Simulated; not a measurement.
# S on the O site in ZnO: how the atoms around it move

S on the O site in ZnO, a crystal with space group P6₃mc: charge state +1, in a supercell of 72 atoms whose total spin moment was set to 1 μB. The atoms were relaxed with r²SCAN.

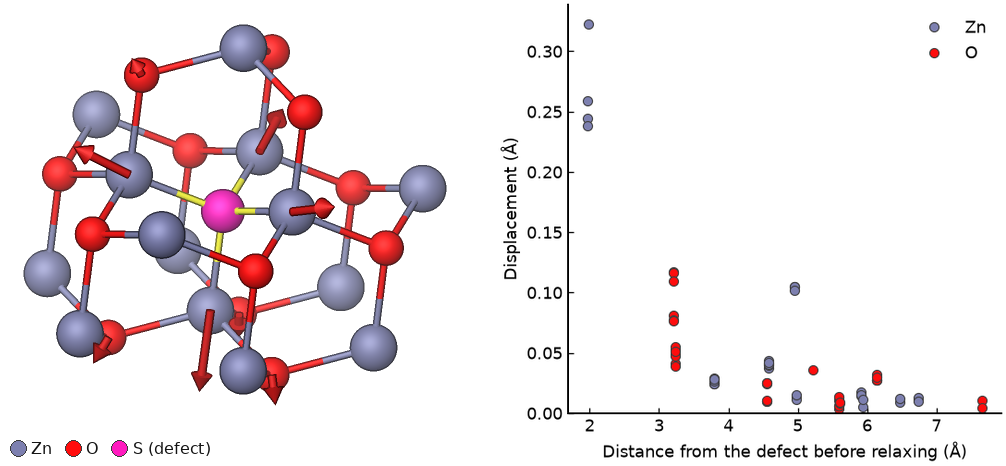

Left: the surroundings of the defect before relaxing, with arrows 5 times as long as the displacements. Right: how far each other atom moves.

The nearest neighbours of the S atom are four Zn. Their distance from it grows from 1.97 to 2.24 Å on average. The largest displacement of another atom is 0.32 Å; beyond 4.9 Å, half the shortest distance between a defect and its periodic image, no atom moves by more than 0.11 Å.

Measured cost: 7.9 min on 4 threads of Arm Neoverse V2, shared host (relaxation of atoms, r2SCAN, spin-polarised, Zn36SO35, 72 atoms, charge +1, k-mesh 1×1×1, cutoff 500 eV).
